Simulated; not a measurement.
## Run report: CH6GaNO, nudged elastic band

System: CH6GaNO.
Method: RKS PBE0-D4/def2-SVP.

Figures and captions count atoms from 1; the log counts them from 0 in places.

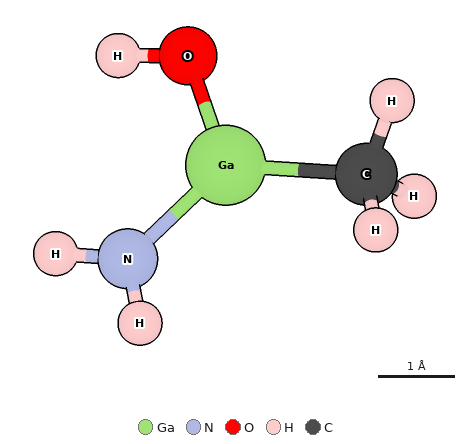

Fig. 1: The structure as given in the input (ball-and-stick view, seen at a tilt). Sticks mark near contacts. Bond lengths as drawn: C–Ga 1.95 Å, C–H 1.09 Å, Ga–N 1.82 Å, Ga–O 1.79 Å, H–N 1.01 Å and H–O 0.96 Å.

Key numbers

```tsv
quantity	value
outcome	converged
highest image above the start	1.758 eV
highest image above the end	0.211 eV
dipole moment (one image of the band)	4.81 D
hardware	4 threads of Arm Neoverse V1, 23 GiB of memory available, shared host
wall time	3.8 min (CPU time 14 min)
peak memory	0.46 GiB
```

Input file
```yaml
crystal:
  periodic: [false, false, false]
  atoms:
    - {symbol: Ga, position_ang: [-0.227526, -0.038750, -0.239344]}
    - {symbol: N, position_ang: [0.129481, 1.710230, -0.584239]}
    - {symbol: O, position_ang: [-1.473944, -0.816769, -1.269792]}
    - {symbol: H, position_ang: [-1.866326, -0.238962, -1.926178]}
    - {symbol: C, position_ang: [0.623204, -1.117904, 1.141037]}
    - {symbol: H, position_ang: [-0.327586, 2.259403, -1.291279]}
    - {symbol: H, position_ang: [0.802191, 2.251410, -0.069423]}
    - {symbol: H, position_ang: [0.845610, -2.112573, 0.751889]}
    - {symbol: H, position_ang: [-0.052230, -1.235512, 1.991092]}
    - {symbol: H, position_ang: [1.547225, -0.660373, 1.496238]}
basis:
  gaussian: {orbitals: def2-SVP}
hamiltonian: {xc: pbe0, dispersion: d4}
neb:
  images: 5
  climbing: true
  max_iterations: 40
  initial_path: idpp
  final_atoms:
    - {symbol: Ga, position_ang: [-0.399627, -0.792258, -0.426241]}
    - {symbol: N, position_ang: [-0.243172, 1.400870, -0.784072]}
    - {symbol: O, position_ang: [-1.297931, -1.023360, -1.817948]}
    - {symbol: H, position_ang: [-0.792139, 1.250302, -1.632186]}
    - {symbol: C, position_ang: [0.562581, -1.129660, 1.226264]}
    - {symbol: H, position_ang: [-0.734514, 2.049677, -0.179644]}
    - {symbol: H, position_ang: [0.649459, 1.811821, -1.033154]}
    - {symbol: H, position_ang: [0.531976, -2.187879, 1.486198]}
    - {symbol: H, position_ang: [0.118140, -0.554862, 2.041022]}
    - {symbol: H, position_ang: [1.605326, -0.824451, 1.119761]}
```

Run as:
```bash
dft run in.yaml --threads 4 --pin off --events-out ev --progress --plain --max-ram 9574MiB
```

The program's output
```
Functional definition: PBE0
  name "PBE0"
  cite "Adamo & Barone, J. Chem. Phys. 110, 6158 (1999) doi:10.1063/1.478522"
  cite "Perdew, Burke & Ernzerhof, Phys. Rev. Lett. 77, 3865 (1996) doi:10.1103/PhysRevLett.77.3865"
  parent pbe
  parameter a = 0.25
  parameter kappa = 0.804
  parameter beta = 0.06672455060314922
  exchange = (1 - a)*pbe_x(kappa = kappa, mu = beta*pi^2/3) + a*exact_x
  correlation = pbe_c(beta = beta)
1129 factors; integrals over basis functions are off by at most 3.0e-4 eV
mean field evaluation 1: about -57015.5686 eV, gradient 8.3e1 eV
mean field evaluation 2: about -57000.2602 eV, gradient 1.2e2 eV
mean field evaluation 4: about -57028.9180 eV, gradient 4.8e0 eV
mean field evaluation 8: about -57028.9874 eV, gradient 9.3e-2 eV
mean field -57028.98737850 eV, -2095.7766305237 hartree, gradient 1.5e-5 eV, S^2 0.000000; 0 other end points of the search recorded, 0 dependent functions left out
the calculation of the forces begins
reference -57028.98740793 eV, -2095.7766316055 hartree; 29, 29 occupied and 75, 75 virtual orbitals, 1129 factors
1129 factors; integrals over basis functions are off by at most 1.3e-3 eV
mean field evaluation 16: about -57012.2148 eV, gradient 8.6e1 eV
mean field evaluation 32: about -57027.4406 eV, gradient 2.4e-5 eV
mean field -57027.44063549 eV, -2095.7197887667 hartree, gradient 2.4e-5 eV, S^2 0.000000; 0 other end points of the search recorded, 0 dependent functions left out
[... from here on the field's lines of each further geometry are left out, up to the last ...]
WARN: NEB end point (image 0): max|allowed force component| = 4.281e-1 eV/Å (the criterion of neb.relax_end_points is 1.000e-2). That is over neb.f_tol: it is no minimum, so the barrier can be far off. Relax it first
WARN: NEB end point (image 6): max|allowed force component| = 2.807e-1 eV/Å (the criterion of neb.relax_end_points is 1.000e-2). That is over neb.f_tol: it is no minimum, so the barrier can be far off. Relax it first
NEB iter   1: max|band force component| = 4.613e0 eV/Å  barrier→ = 4.1713 eV  barrier← = 2.6247 eV  Δτ_max = 0.2000 Å  (195 SCF iters)
NEB iter   2: max|band force component| = 5.064e0 eV/Å  barrier→ = 2.8958 eV  barrier← = 1.3492 eV  Δτ_max = 0.2000 Å  (157 SCF iters)
NEB iter   3: max|band force component| = 2.312e1 eV/Å  barrier→ = 2.6146 eV  barrier← = 1.0680 eV  Δτ_max = 0.1020 Å  (152 SCF iters)
NEB iter   4: max|band force component| = 8.647e0 eV/Å  barrier→ = 1.6370 eV  barrier← = 0.0904 eV  Δτ_max = 0.1978 Å  (149 SCF iters)
NEB iter   5: max|band force component| = 3.131e0 eV/Å  barrier→ = 1.6104 eV  barrier← = 0.0639 eV  Δτ_max = 0.1752 Å  (150 SCF iters)
NEB iter   6: max|band force component| = 1.146e0 eV/Å  barrier→ = 1.5766 eV  barrier← = 0.0300 eV  Δτ_max = 0.0718 Å  (151 SCF iters)
NEB iter   7: max|band force component| = 3.640e-1 eV/Å  barrier→ = 1.5594 eV  barrier← = 0.0128 eV  CI = image 5  Δτ_max = 0.1460 Å  (144 SCF iters)
NEB iter   8: max|band force component| = 4.078e-1 eV/Å  barrier→ = 1.6151 eV  barrier← = 0.0686 eV  CI = image 5  Δτ_max = 0.0740 Å  (145 SCF iters)
NEB iter   9: max|band force component| = 1.928e0 eV/Å  barrier→ = 1.6694 eV  barrier← = 0.1228 eV  CI = image 5  Δτ_max = 0.0364 Å  (142 SCF iters)
NEB iter  10: max|band force component| = 4.788e-1 eV/Å  barrier→ = 1.6800 eV  barrier← = 0.1334 eV  CI = image 5  Δτ_max = 0.0735 Å  (137 SCF iters)
NEB iter  11: max|band force component| = 3.132e-1 eV/Å  barrier→ = 1.7297 eV  barrier← = 0.1831 eV  CI = image 5  Δτ_max = 0.1464 Å  (144 SCF iters)
NEB iter  12: max|band force component| = 7.468e-1 eV/Å  barrier→ = 1.7748 eV  barrier← = 0.2283 eV  CI = image 5  Δτ_max = 0.0742 Å  (146 SCF iters)
NEB iter  13: max|band force component| = 2.564e-1 eV/Å  barrier→ = 1.7696 eV  barrier← = 0.2231 eV  CI = image 5  Δτ_max = 0.0632 Å  (144 SCF iters)
NEB iter  14: max|band force component| = 1.281e-1 eV/Å  barrier→ = 1.7651 eV  barrier← = 0.2185 eV  CI = image 5  Δτ_max = 0.0875 Å  (138 SCF iters)
NEB iter  15: max|band force component| = 1.076e-1 eV/Å  barrier→ = 1.7643 eV  barrier← = 0.2177 eV  CI = image 5  Δτ_max = 0.0166 Å  (138 SCF iters)
NEB iter  16: max|band force component| = 4.593e-2 eV/Å  barrier→ = 1.7637 eV  barrier← = 0.2172 eV  CI = image 5  Δτ_max = 0.0388 Å  (251 SCF iters)
NEB iter  17: max|band force component| = 7.655e-2 eV/Å  barrier→ = 1.7631 eV  barrier← = 0.2166 eV  CI = image 5  Δτ_max = 0.0581 Å  (31 SCF iters)
NEB iter  18: max|band force component| = 4.175e-2 eV/Å  barrier→ = 1.7625 eV  barrier← = 0.2159 eV  CI = image 5  Δτ_max = 0.0436 Å  (134 SCF iters)
NEB iter  19: max|band force component| = 1.184e-1 eV/Å  barrier→ = 1.7616 eV  barrier← = 0.2151 eV  CI = image 5  Δτ_max = 0.1471 Å  (29 SCF iters)
NEB iter  20: max|band force component| = 9.914e-2 eV/Å  barrier→ = 1.7606 eV  barrier← = 0.2140 eV  CI = image 5  Δτ_max = 0.1218 Å  (142 SCF iters)
NEB iter  21: max|band force component| = 1.778e-1 eV/Å  barrier→ = 1.7594 eV  barrier← = 0.2129 eV  CI = image 5  Δτ_max = 0.0610 Å  (141 SCF iters)
NEB iter  22: max|band force component| = 1.349e-1 eV/Å  barrier→ = 1.7586 eV  barrier← = 0.2121 eV  CI = image 5  Δτ_max = 0.0608 Å  (142 SCF iters)
NEB iter  23: max|band force component| = 1.476e-1 eV/Å  barrier→ = 1.7582 eV  barrier← = 0.2117 eV  CI = image 5  Δτ_max = 0.0305 Å  (142 SCF iters)
NEB iter  24: max|band force component| = 1.017e-1 eV/Å  barrier→ = 1.7580 eV  barrier← = 0.2114 eV  CI = image 5  Δτ_max = 0.0304 Å  (135 SCF iters)
the calculation of the forces begins
reference -57027.24035992 eV, -2095.7124287751 hartree; 29, 29 occupied and 75, 75 virtual orbitals, 1131 factors
these checks for a lower state are left out or cut short: stability, starts, cluster_reference, orbital_swaps, neighbouring_geometries, increment
1131 factors; integrals over basis functions are off by at most 7.4e-4 eV
mean field -57027.38495187 eV, -2095.7177424312 hartree, gradient 1.1e-6 eV, S^2 0.000000; 0 other end points of the search recorded, 0 dependent functions left out
the calculation of the forces begins
reference -57027.38498106 eV, -2095.7177435040 hartree; 29, 29 occupied and 75, 75 virtual orbitals, 1131 factors
NEB iter  25: max|band force component| = 2.762e-2 eV/Å  barrier→ = 1.7578 eV  barrier← = 0.2112 eV  CI = image 5  CI's point: of a kind that is not told: the force calls were inconclusive, a negative curvature could not be distinguished from the path's own, the only one lies far off the path, or fixed occupations may fill a level only in part  Δτ_max = 0.0000 Å  (982 SCF iters)
```

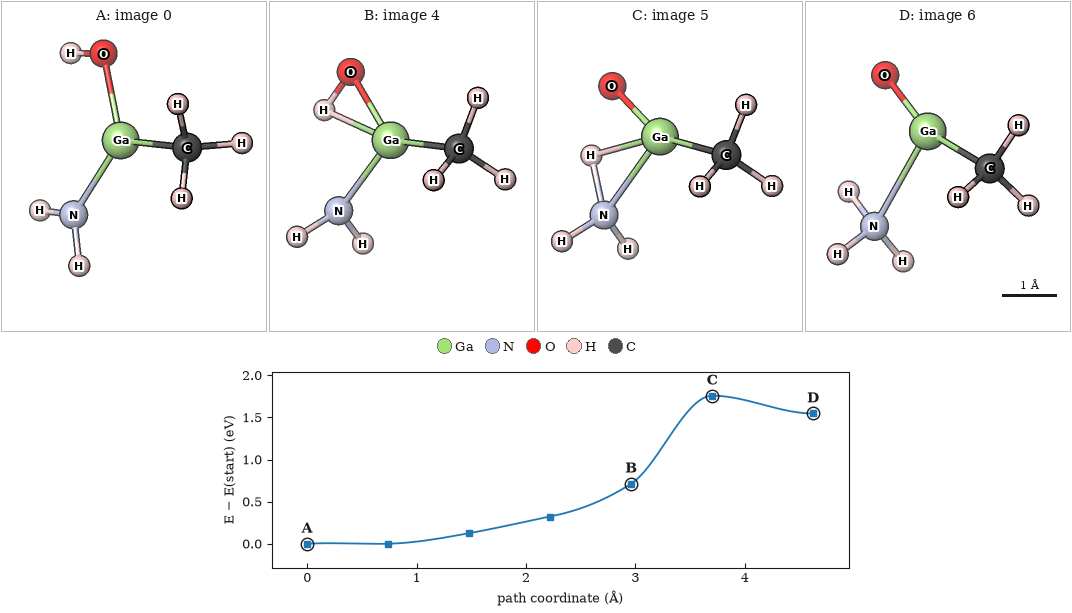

Fig. 2: Images of the last band (counted from 0; ball-and-stick, seen at a tilt) above the energy along the path; the line is a cubic interpolation that uses the forces. The highest image is number 5, 1.758 eV above the start and 0.211 eV above the end (the climbing image); the end lies 1.547 eV above the start. The path is 4.63 Å long. The band converged in 25 iterations. The end points carry forces over 0.1 eV/Å, so they aren't fully relaxed minima and the barriers are approximate.

```
Total energy: -57027.37162334 eV, -2095.7172526170 hartree
Atom 0 at    -0.056158    -0.592455    -0.282561 Å, force     0.005781     0.001077     0.001655 eV/Å
Atom 1 at    -0.467492     1.275672    -1.047171 Å, force    -0.011596     0.001086     0.007476 eV/Å
Atom 2 at    -0.598674    -0.999133    -1.863923 Å, force    -0.005031     0.001310     0.000302 eV/Å
Atom 3 at    -0.690503     0.383395    -1.834532 Å, force     0.011370    -0.002892    -0.006125 eV/Å
Atom 4 at     0.610290    -0.911930     1.510427 Å, force    -0.004407     0.000559    -0.004917 eV/Å
Atom 5 at    -1.280173     1.815945    -0.752531 Å, force     0.000102     0.002075     0.000182 eV/Å
Atom 6 at     0.268225     1.928194    -1.315731 Å, force     0.000613    -0.003209    -0.000961 eV/Å
Atom 7 at     0.835013    -1.976743     1.660494 Å, force    -0.000912    -0.000613     0.001469 eV/Å
Atom 8 at    -0.144527    -0.598892     2.246767 Å, force     0.001814     0.000804     0.001045 eV/Å
Atom 9 at     1.524096    -0.323852     1.678761 Å, force     0.002266    -0.000197    -0.000126 eV/Å
Dipole moment:     0.218749     0.639361     0.738038 e Å
```

The last band as extended XYZ (Å, eV, eV/Å)
```
10
Properties=species:S:1:pos:R:3:forces:R:3 image=0 energy=-57029.12939
Ga   -0.2275   -0.0387   -0.2393   -0.0230   0.0369  -0.0315
N     0.1295    1.7102   -0.5842   -0.0880  -0.4281   0.0752
O    -1.4739   -0.8168   -1.2698    0.1070  -0.0611   0.1385
H    -1.8663   -0.2390   -1.9262   -0.0811   0.0823  -0.1185
C     0.6232   -1.1179    1.1410   -0.1152   0.1764  -0.2102
H    -0.3276    2.2594   -1.2913   -0.1372   0.1887  -0.2213
H     0.8022    2.2514   -0.0694    0.2137   0.1780   0.1570
H     0.8456   -2.1126    0.7519    0.0600  -0.2705  -0.1175
H    -0.0522   -1.2355    1.9911   -0.1949  -0.0249   0.2239
H     1.5472   -0.6604    1.4962    0.2587   0.1223   0.1045
10
Properties=species:S:1:pos:R:3:forces:R:3 image=1 energy=-57029.12907
Ga   -0.1916   -0.0516   -0.2685   -0.0161  -0.0097  -0.0135
N     0.0235    1.7313   -0.5389   -0.0077  -0.0132   0.0174
O    -1.2383   -0.9146   -1.4408    0.0102  -0.0067   0.0244
H    -1.5776   -0.3750   -2.1601   -0.0140   0.0094  -0.0048
C     0.6165   -1.0927    1.1660    0.0235  -0.0127  -0.0031
H    -0.5326    2.2842   -1.1783    0.0239   0.0099  -0.0376
H     0.5938    2.3191    0.0553   -0.0097   0.0143   0.0199
H     0.5744   -2.1643    0.9253   -0.0003   0.0034  -0.0069
H     0.0667   -0.9295    2.1055   -0.0063   0.0013   0.0055
H     1.6652   -0.8066    1.3347   -0.0034   0.0041  -0.0013
10
Properties=species:S:1:pos:R:3:forces:R:3 image=2 energy=-57029.00339
Ga   -0.1494   -0.0813   -0.2977   -0.0093   0.0119  -0.0187
N    -0.0467    1.7103   -0.6825    0.0452   0.0060   0.0548
O    -1.0616   -0.9826   -1.5497   -0.0441  -0.0077   0.0359
H    -1.2441   -0.4183   -2.3090   -0.0350  -0.0672   0.0049
C     0.5869   -1.0520    1.2260    0.0240  -0.0060  -0.0087
H    -0.9068    2.2430   -0.7638    0.0127   0.0083  -0.1636
H     0.6602    2.2898   -0.2461   -0.0051   0.0399   0.1560
H     0.5556   -2.1382    1.0635   -0.0004   0.0072  -0.0379
H    -0.0171   -0.8185    2.1173    0.0027   0.0015  -0.0098
H     1.6230   -0.7520    1.4419    0.0092   0.0062  -0.0127
10
Properties=species:S:1:pos:R:3:forces:R:3 image=3 energy=-57028.80628
Ga   -0.1236   -0.1470   -0.2995   -0.0065   0.0666  -0.0198
N    -0.2514    1.6363   -0.8088    0.0453   0.0573   0.0326
O    -0.8126   -1.0474   -1.6842   -0.0122  -0.1042   0.0785
H    -1.0072   -0.3417   -2.3161   -0.0535  -0.1695  -0.1005
C     0.5630   -1.0058    1.3164   -0.0019   0.0268  -0.0295
H    -1.0306    2.1620   -0.4191    0.0135   0.0333  -0.0080
H     0.5780    2.2176   -0.7376    0.0357   0.0676   0.1418
H     0.6077   -2.1006    1.2316   -0.0237   0.0208  -0.0717
H    -0.0915   -0.7480    2.1644   -0.0002   0.0020  -0.0157
H     1.5684   -0.6252    1.5529    0.0035  -0.0006  -0.0077
10
Properties=species:S:1:pos:R:3:forces:R:3 image=4 energy=-57028.41525
Ga   -0.0910   -0.3165   -0.2732    0.0035   0.3127   0.0329
N    -0.3888    1.4403   -0.8894    0.0413   0.1444   0.1343
O    -0.6724   -0.9758   -1.8285    0.0256  -0.1009   0.0642
H    -0.8177   -0.0438   -2.1223   -0.1291  -0.6097  -0.3938
C     0.5873   -0.9705    1.4340   -0.0232   0.0384  -0.0447
H    -1.1632    1.9960   -0.5428    0.0576   0.1239   0.1568
H     0.3811    2.0537   -1.1331    0.0597   0.1252   0.1618
H     0.7421   -2.0560    1.4956   -0.0410   0.0028  -0.1037
H    -0.1191   -0.6671    2.2231    0.0085  -0.0154  -0.0134
H     1.5419   -0.4602    1.6367   -0.0029  -0.0213   0.0057
10
Properties=species:S:1:pos:R:3:forces:R:3 image=5 energy=-57027.37159
Ga   -0.0562   -0.5925   -0.2826    0.0058   0.0011   0.0017
N    -0.4675    1.2757   -1.0472   -0.0116   0.0011   0.0075
O    -0.5987   -0.9991   -1.8639   -0.0050   0.0013   0.0003
H    -0.6905    0.3834   -1.8345    0.0114  -0.0029  -0.0061
C     0.6103   -0.9119    1.5104   -0.0044   0.0006  -0.0049
H    -1.2802    1.8159   -0.7525    0.0001   0.0021   0.0002
H     0.2682    1.9282   -1.3157    0.0006  -0.0032  -0.0010
H     0.8350   -1.9767    1.6605   -0.0009  -0.0006   0.0015
H    -0.1445   -0.5989    2.2468    0.0018   0.0008   0.0010
H     1.5241   -0.3239    1.6788    0.0023  -0.0002  -0.0001
10
Properties=species:S:1:pos:R:3:forces:R:3 image=6 energy=-57027.58283
Ga   -0.0349   -0.8937   -0.4113   -0.0448   0.0132  -0.1039
N    -0.5667    1.2075   -0.9259    0.1098  -0.2530   0.1719
O    -0.5620   -1.4612   -1.8937    0.0181   0.0088   0.0476
H    -0.8860    0.8520   -1.8286   -0.0758  -0.0732  -0.2106
C     0.6993   -0.8299    1.3852   -0.0949   0.0027  -0.2286
H    -1.3394    1.6648   -0.4553   -0.2063   0.1208   0.1072
H     0.1644    1.8933   -1.0772    0.1825   0.1796  -0.0538
H     0.9832   -1.8256    1.7260    0.0752  -0.2807   0.0844
H    -0.0396   -0.4196    2.0761   -0.2066   0.1087   0.1860
H     1.5817   -0.1873    1.4049    0.2428   0.1733  -0.0003
```

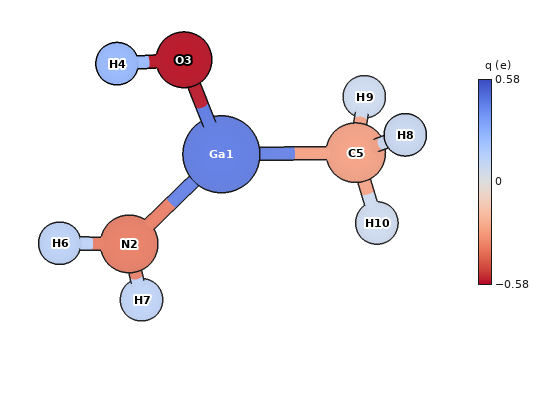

Fig. 3: Mulliken charges, as the colour of each atom (ball-and-stick view, seen at a tilt; atoms are numbered from 1 in the order of the input). By element: Ga +0.45, N −0.38, O −0.55, H +0.08 to +0.24 and C −0.29 e.
